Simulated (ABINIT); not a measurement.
Selenium (P3_121, 3 atoms a cell), treated twice.

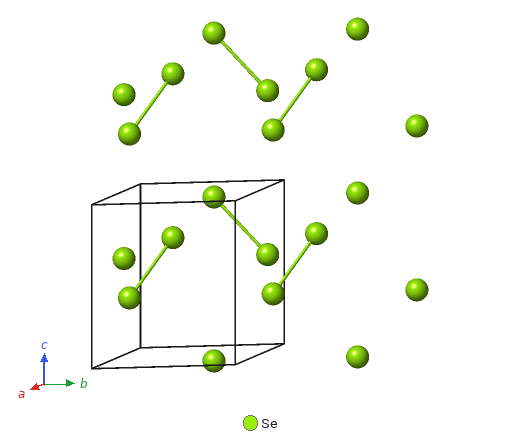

The structure (selenium green). Bonds to atoms that aren't drawn are left out. 1×2×2 cells are drawn. Some periodic images of atoms are drawn too.

```
Se
1.0
     4.36620    0.00000    0.00000
    -2.18310    3.78124    0.00000
     0.00000    0.00000    4.95360
Se
3
Cartesian
  0.9841 0.0000 1.6512
  -0.4921 0.8523 3.3024
  1.6910 2.9289 0.0000
```

The cell and positions come from the Crystallography Open Database and are kept as given unless a step says otherwise.

The first (ABINIT, G0W0 on PBE, norm-conserving files, 3×3×2 mesh, 135 bands, screening to 130.6 eV, Godby-Needs plasmon pole) moved the gap on the mesh from 1.26 eV to 1.91 eV.

**Question.** What gap does the second give (ABINIT, evGW on PBE, norm-conserving files, 3×3×2 mesh, 135 bands, screening to 130.6 eV, Godby-Needs plasmon pole, carried to self-consistency)?

2.16 eV, that is +0.24 eV from the first. Updating W too weakens the screening and widens the gap further.

A denser mesh or path gives a starting gap of 1.03 eV: the GW mesh misses a band edge, so its gaps are not the fundamental one.

The 3×3×2 mesh is coarse for this cell, which bears on the long-range parts of exchange and screening.

Wall times in the study that this comes from, which may hold more runs than are used here (ABINIT, PBE, Se, 3 atoms, cutoff 48 Ha), all on 4 MPI ranks of Arm Neoverse V1, shared host:

| run | k-mesh | bands | screening cutoff | frequencies | runs | wall time |
| --- | --- | --- | --- | --- | --- | --- |
| SCF | 3×3×4 | – | – | – | 1 | 47 s |
| states at fixed density | 3×3×2 | 147 | – | – | 1 | 91 s |
| screening | 3×3×2 | 135 | 4.8 Ha | plasmon pole | 1 | 83 s |
| G0W0 self-energy | 3×3×2 | 135 | 4.8 Ha | plasmon pole | 1 | 14 s |
| screening, one cycle | 3×3×2 | 135 | 4.8 Ha | plasmon pole | 6 | 28 to 61 s each |
| evGW self-energy, one cycle | 3×3×2 | 135 | 4.8 Ha | plasmon pole | 3 | 86 to 90 s each |

Each time is that of one step. Some steps read the files of earlier runs, which need not all be listed here.

[Paths, hosts, dates, memory and timing lines, banners, echoed tables and standing remarks are left out of the program output.]

[Logs are printed without paths, hosts, clocks, repeated set-up lines and the standing remarks that a program may print on its own settings, such as how far it seeks lower states.]

[Runs of the session that timed out or met a known fault of the program may be left out.]

[Hosts, paths, dates, database ids (printed as entryN), source tags and the programs' standing remarks are cut or masked in the printed files.]

[G0W0 gaps are taken among the corrected bands and points alone; a level outside them can change the order at an edge.]

[Where the unnamed code stands beside ABINIT at settings called matched, ABINIT's density can come from a denser mesh and the files from another edition; pairs whose starting gaps differed by over 0.03 eV were left out, so agreement reads better than it is.]
